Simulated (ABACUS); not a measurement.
Geometry relaxation, with input and output: KBr (part 1 of 3)

The run: geometry relaxation of KBr (2 atoms in the cell). Method and program: Kohn-Sham DFT of a periodic cell, PBE, unnamed-code NC PBE, no spin polarisation (ABACUS 3.10.1).

The structure derives from an entry of the Crystallography Open Database.

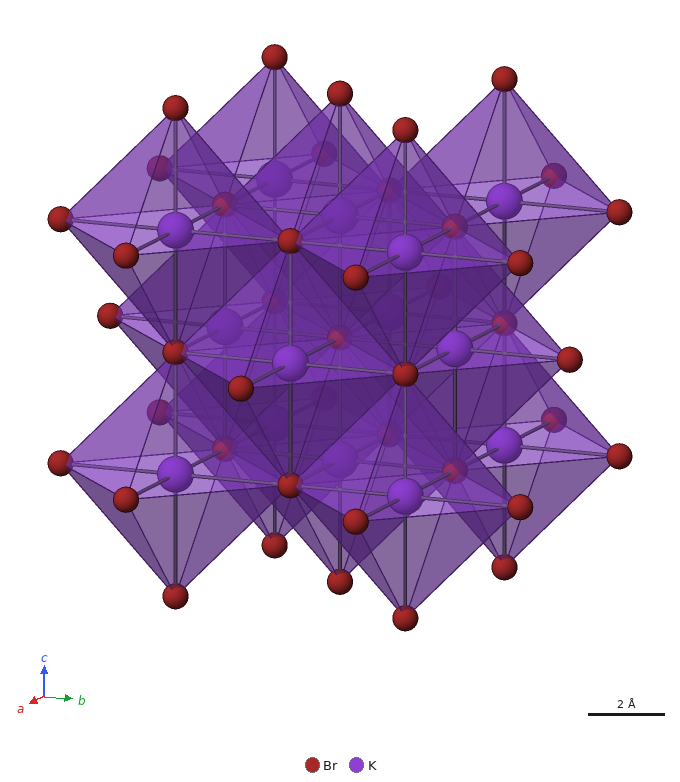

**Figure 1.** The starting structure (polyhedral view of the cell 4 times as large as that of the calculation, set on its symmetry axes, seen slightly off an axis; polyhedra are completed across the faces of the cell).

**Input file**
```python
"""ABACUS run from a structure file: ASE reads it, the script writes STRU, KPT and INPUT."""
import re
import subprocess
import spglib
from ase import Atoms
from ase.io import read
from ase.units import Bohr

atoms = read("KBr.cif")
cell, frac, numbers = spglib.standardize_cell((atoms.cell[:], atoms.get_scaled_positions(), atoms.numbers), to_primitive=True, symprec=1e-4)
atoms = Atoms(numbers=numbers, cell=cell, scaled_positions=frac, pbc=True)  # the primitive cell
atoms = atoms[(-atoms.numbers).argsort(kind="stable")]  # ABACUS lists atoms element by element
pseudo = {'Br': 'Br.upf', 'K': 'K.upf'}
orbital = {'Br': 'Br_confined-atom_7au_1s1p.orb', 'K': 'K_confined-atom_10au_2s1p.orb'}
magmoms = None
kmesh = [6, 6, 6]
params = {
    'suffix': 'KBr',
    'calculation': 'cell-relax',
    'basis_type': 'lcao',
    'pseudo_dir': './',
    'orbital_dir': './',
    'symmetry': 1,
    'dft_functional': 'pbe',
    'ecutwfc': 100,
    'pseudo_rcut': 10,
    'nspin': 1,
    'nbands': 9,
    'ks_solver': 'genelpa',
    'smearing_method': 'fd',
    'smearing_sigma': 0.00367493,
    'scf_thr': 1e-07,
    'scf_nmax': 100,
    'mixing_type': 'broyden',
    'mixing_beta': 0.7,
    'cal_force': 1,
    'cal_stress': 1,
    'out_mul': 1,
    'relax_nmax': 60,
    'force_thr_ev': 0.02,
    'relax_method': 'cg',
    'out_stru': 1,
    'stress_thr': 0.2,
}

symbols = atoms.get_chemical_symbols()
elements = list(dict.fromkeys(symbols))
lines = ["ATOMIC_SPECIES"] + [f"{e} {atoms.get_masses()[symbols.index(e)]:.4f} {pseudo[e]}" for e in elements]
if orbital:
    lines += ["", "NUMERICAL_ORBITAL"] + [orbital[e] for e in elements]
lines += ["", "LATTICE_CONSTANT", f"{1 / Bohr:.10f}", "", "LATTICE_VECTORS"]
lines += [" ".join(f"{x:.10f}" for x in v) for v in atoms.cell]
lines += ["", "ATOMIC_POSITIONS", "Direct"]
for e in elements:
    lines += ["", e, "0.0", str(symbols.count(e))]
    for i, p in enumerate(atoms.get_scaled_positions(wrap=False)):
        if symbols[i] == e:
            mag = "" if magmoms is None else " mag " + " ".join(str(x) for x in (magmoms[i] if isinstance(magmoms[i], list) else [magmoms[i]]))
            lines.append(" ".join(f"{x:.10f}" for x in p) + " 1 1 1" + mag)
open("STRU", "w").write("\n".join(lines) + "\n")
open("KPT", "w").write("K_POINTS\n0\nGamma\n%d %d %d 0 0 0\n" % tuple(kmesh))
open("INPUT", "w").write("INPUT_PARAMETERS\n" + "".join(f"{k:<20s}{v}\n" for k, v in params.items()))

done = subprocess.run(['mpirun', '-np', '4', 'abacus'])
if done.returncode:
    raise SystemExit(done.returncode)
log = open("OUT.KBr/running_cell-relax.log").read()
print("final energy (eV):", re.findall(r"FINAL_ETOT_IS (\S+)", log))
```

**File KBr.cif**
```
data_KBr
_cell_length_a 6.60000000
_cell_length_b 6.60000000
_cell_length_c 6.60000000
_cell_angle_alpha 90.00000000
_cell_angle_beta 90.00000000
_cell_angle_gamma 90.00000000
_space_group_name_H-M_alt 'Fm-3m'
_space_group_name_Hall '-F 4 2 3'
_space_group_IT_number 225
loop_
_space_group_symop_operation_xyz
'x,y,z'
'-x,-y,-z'
'-y,x,z'
'y,-x,-z'
'-x,-y,z'
'x,y,-z'
'y,-x,z'
'-y,x,-z'
'x,-y,-z'
'-x,y,z'
'-y,-x,-z'
'y,x,z'
'-x,y,-z'
'x,-y,z'
'y,x,-z'
'-y,-x,z'
'z,x,y'
'-z,-x,-y'
'z,-y,x'
'-z,y,-x'
'z,-x,-y'
'-z,x,y'
'z,y,-x'
'-z,-y,x'
'-z,x,-y'
'z,-x,y'
'-z,-y,-x'
'z,y,x'
'-z,-x,y'
'z,x,-y'
'-z,y,x'
'z,-y,-x'
'y,z,x'
'-y,-z,-x'
'x,z,-y'
'-x,-z,y'
'-y,z,-x'
'y,-z,x'
'-x,z,y'
'x,-z,-y'
'-y,-z,x'
'y,z,-x'
'-x,-z,-y'
'x,z,y'
'y,-z,-x'
'-y,z,x'
'x,-z,y'
'-x,z,-y'
'x,y+1/2,z+1/2'
'-x,-y+1/2,-z+1/2'
'-y,x+1/2,z+1/2'
'y,-x+1/2,-z+1/2'
'-x,-y+1/2,z+1/2'
'x,y+1/2,-z+1/2'
'y,-x+1/2,z+1/2'
'-y,x+1/2,-z+1/2'
'x,-y+1/2,-z+1/2'
'-x,y+1/2,z+1/2'
'-y,-x+1/2,-z+1/2'
'y,x+1/2,z+1/2'
'-x,y+1/2,-z+1/2'
'x,-y+1/2,z+1/2'
'y,x+1/2,-z+1/2'
'-y,-x+1/2,z+1/2'
'z,x+1/2,y+1/2'
'-z,-x+1/2,-y+1/2'
'z,-y+1/2,x+1/2'
'-z,y+1/2,-x+1/2'
'z,-x+1/2,-y+1/2'
'-z,x+1/2,y+1/2'
'z,y+1/2,-x+1/2'
'-z,-y+1/2,x+1/2'
'-z,x+1/2,-y+1/2'
'z,-x+1/2,y+1/2'
'-z,-y+1/2,-x+1/2'
'z,y+1/2,x+1/2'
'-z,-x+1/2,y+1/2'
'z,x+1/2,-y+1/2'
'-z,y+1/2,x+1/2'
'z,-y+1/2,-x+1/2'
'y,z+1/2,x+1/2'
'-y,-z+1/2,-x+1/2'
'x,z+1/2,-y+1/2'
'-x,-z+1/2,y+1/2'
'-y,z+1/2,-x+1/2'
'y,-z+1/2,x+1/2'
'-x,z+1/2,y+1/2'
'x,-z+1/2,-y+1/2'
'-y,-z+1/2,x+1/2'
'y,z+1/2,-x+1/2'
'-x,-z+1/2,-y+1/2'
'x,z+1/2,y+1/2'
'y,-z+1/2,-x+1/2'
'-y,z+1/2,x+1/2'
'x,-z+1/2,y+1/2'
'-x,z+1/2,-y+1/2'
'x+1/2,y,z+1/2'
'-x+1/2,-y,-z+1/2'
'-y+1/2,x,z+1/2'
'y+1/2,-x,-z+1/2'
'-x+1/2,-y,z+1/2'
'x+1/2,y,-z+1/2'
'y+1/2,-x,z+1/2'
'-y+1/2,x,-z+1/2'
'x+1/2,-y,-z+1/2'
'-x+1/2,y,z+1/2'
'-y+1/2,-x,-z+1/2'
'y+1/2,x,z+1/2'
'-x+1/2,y,-z+1/2'
'x+1/2,-y,z+1/2'
'y+1/2,x,-z+1/2'
'-y+1/2,-x,z+1/2'
'z+1/2,x,y+1/2'
'-z+1/2,-x,-y+1/2'
'z+1/2,-y,x+1/2'
'-z+1/2,y,-x+1/2'
'z+1/2,-x,-y+1/2'
'-z+1/2,x,y+1/2'
'z+1/2,y,-x+1/2'
'-z+1/2,-y,x+1/2'
'-z+1/2,x,-y+1/2'
'z+1/2,-x,y+1/2'
'-z+1/2,-y,-x+1/2'
'z+1/2,y,x+1/2'
'-z+1/2,-x,y+1/2'
'z+1/2,x,-y+1/2'
'-z+1/2,y,x+1/2'
'z+1/2,-y,-x+1/2'
'y+1/2,z,x+1/2'
'-y+1/2,-z,-x+1/2'
'x+1/2,z,-y+1/2'
'-x+1/2,-z,y+1/2'
'-y+1/2,z,-x+1/2'
'y+1/2,-z,x+1/2'
'-x+1/2,z,y+1/2'
'x+1/2,-z,-y+1/2'
'-y+1/2,-z,x+1/2'
'y+1/2,z,-x+1/2'
'-x+1/2,-z,-y+1/2'
'x+1/2,z,y+1/2'
'y+1/2,-z,-x+1/2'
'-y+1/2,z,x+1/2'
'x+1/2,-z,y+1/2'
'-x+1/2,z,-y+1/2'
'x+1/2,y+1/2,z'
'-x+1/2,-y+1/2,-z'
'-y+1/2,x+1/2,z'
'y+1/2,-x+1/2,-z'
'-x+1/2,-y+1/2,z'
'x+1/2,y+1/2,-z'
'y+1/2,-x+1/2,z'
'-y+1/2,x+1/2,-z'
'x+1/2,-y+1/2,-z'
'-x+1/2,y+1/2,z'
'-y+1/2,-x+1/2,-z'
'y+1/2,x+1/2,z'
'-x+1/2,y+1/2,-z'
'x+1/2,-y+1/2,z'
'y+1/2,x+1/2,-z'
'-y+1/2,-x+1/2,z'
'z+1/2,x+1/2,y'
'-z+1/2,-x+1/2,-y'
'z+1/2,-y+1/2,x'
'-z+1/2,y+1/2,-x'
'z+1/2,-x+1/2,-y'
'-z+1/2,x+1/2,y'
'z+1/2,y+1/2,-x'
'-z+1/2,-y+1/2,x'
'-z+1/2,x+1/2,-y'
'z+1/2,-x+1/2,y'
'-z+1/2,-y+1/2,-x'
'z+1/2,y+1/2,x'
'-z+1/2,-x+1/2,y'
'z+1/2,x+1/2,-y'
'-z+1/2,y+1/2,x'
'z+1/2,-y+1/2,-x'
'y+1/2,z+1/2,x'
'-y+1/2,-z+1/2,-x'
'x+1/2,z+1/2,-y'
'-x+1/2,-z+1/2,y'
'-y+1/2,z+1/2,-x'
'y+1/2,-z+1/2,x'
'-x+1/2,z+1/2,y'
'x+1/2,-z+1/2,-y'
'-y+1/2,-z+1/2,x'
'y+1/2,z+1/2,-x'
'-x+1/2,-z+1/2,-y'
'x+1/2,z+1/2,y'
'y+1/2,-z+1/2,-x'
'-y+1/2,z+1/2,x'
'x+1/2,-z+1/2,y'
'-x+1/2,z+1/2,-y'
loop_
_atom_site_label
_atom_site_type_symbol
_atom_site_symmetry_multiplicity
_atom_site_Wyckoff_symbol
_atom_site_fract_x
_atom_site_fract_y
_atom_site_fract_z
_atom_site_occupancy
Br1 Br 4 b 0.5000000000 0.0000000000 0.0000000000 1
K1 K 4 a 0.0000000000 0.0000000000 0.0000000000 1
```

**File INPUT**
```
INPUT_PARAMETERS
suffix              KBr
calculation         cell-relax
basis_type          lcao
pseudo_dir          ./
orbital_dir         ./
symmetry            1
dft_functional      pbe
ecutwfc             100
pseudo_rcut         10
nspin               1
nbands              9
ks_solver           genelpa
smearing_method     fd
smearing_sigma      0.00367493
scf_thr             1e-07
scf_nmax            100
mixing_type         broyden
mixing_beta         0.7
cal_force           1
cal_stress          1
out_mul             1
relax_nmax          60
force_thr_ev        0.02
relax_method        cg
out_stru            1
stress_thr          0.2
```

**File STRU**
```
ATOMIC_SPECIES
Br 79.9040 Br.upf
K 39.0983 K.upf

NUMERICAL_ORBITAL
Br_confined-atom_7au_1s1p.orb
K_confined-atom_10au_2s1p.orb

LATTICE_CONSTANT
1.8897261258

LATTICE_VECTORS
0.0000000000 3.3000000000 3.3000000000
3.3000000000 0.0000000000 3.3000000000
3.3000000000 3.3000000000 0.0000000000

ATOMIC_POSITIONS
Direct

Br
0.0
1
0.5000000000 0.5000000000 0.5000000000 1 1 1

K
0.0
1
0.0000000000 0.0000000000 -0.0000000000 1 1 1
```

**File KPT**
```
K_POINTS
0
Gamma
6 6 6 0 0 0
```

Launch command:
```bash
OMP_NUM_THREADS=1 python run_abacus.py > log
```

**Log**
```
ABACUS v3.10.1

               Atomic-orbital Based Ab-initio Computation at UStc

 ------------------------------------------------------------------------------------

 READING GENERAL INFORMATION
                           global_out_dir = OUT.KBr/
                           global_in_card = INPUT
                               pseudo_dir = ./
                              orbital_dir = ./
                                    DSIZE = 4
                                    GSIZE = 1

 READING UNITCELL INFORMATION
                                    ntype = 2
                  lattice constant (Bohr) = 1.88973
              lattice constant (Angstrom) = 1

 READING ATOM TYPE 1
                               atom label = Br
                      L=0, number of zeta = 1
                      L=1, number of zeta = 1
             number of atom for this type = 1

 READING ATOM TYPE 2
                               atom label = K
                      L=0, number of zeta = 2
                      L=1, number of zeta = 1
             number of atom for this type = 1

                        TOTAL ATOM NUMBER = 2
DIRECT COORDINATES
    atom                   x                   y                   z     mag                  vx                  vy                  vz
taud_Br1            0.5000000000        0.5000000000        0.5000000000  0.0000        0.0000000000        0.0000000000        0.0000000000
taud_K1            0.0000000000        0.0000000000        0.0000000000  0.0000        0.0000000000        0.0000000000        0.0000000000

                          Volume (Bohr^3) = 485.03
                             Volume (A^3) = 71.8739

 Lattice vectors: (Cartesian coordinate: in unit of a_0)
                   +0                +3.3                +3.3
                 +3.3                  +0                +3.3
                 +3.3                +3.3                  +0
 Reciprocal vectors: (Cartesian coordinate: in unit of 2 pi/a_0)
            -0.151515           +0.151515           +0.151515
            +0.151515           -0.151515           +0.151515
            +0.151515           +0.151515           -0.151515
 The esolver type has been set to : ksdft_lcao

                PAO radial cut off (Bohr) = 10

 Read in pseudopotential file is Br.upf
                     pseudopotential type = NC
          exchange-correlation functional = PBE
                 nonlocal core correction = 1
                        valence electrons = 7
                                     lmax = 2
                           number of zeta = 2
                     number of projectors = 6
                           L of projector = 0
                           L of projector = 0
                           L of projector = 1
                           L of projector = 1
                           L of projector = 2
                           L of projector = 2
                PAO radial cut off (Bohr) = 10

 Read in pseudopotential file is K.upf
                     pseudopotential type = NC
          exchange-correlation functional = PBE
                 nonlocal core correction = 1
                        valence electrons = 9
                                     lmax = 2
                           number of zeta = 3
                     number of projectors = 6
                           L of projector = 0
                           L of projector = 0
                           L of projector = 1
                           L of projector = 1
                           L of projector = 2
                           L of projector = 2
     initial pseudo atomic orbital number = 9

 SETUP THE ELECTRONS NUMBER
            electron number of element Br = 7
      total electron number of element Br = 7
             electron number of element K = 9
       total electron number of element K = 9
            AUTOSET number of electrons:  = 16
                           occupied bands = 8
                                   NLOCAL = 9
                                   NBANDS = 9
                                   NBANDS = 9
                                   NLOCAL = 9
```
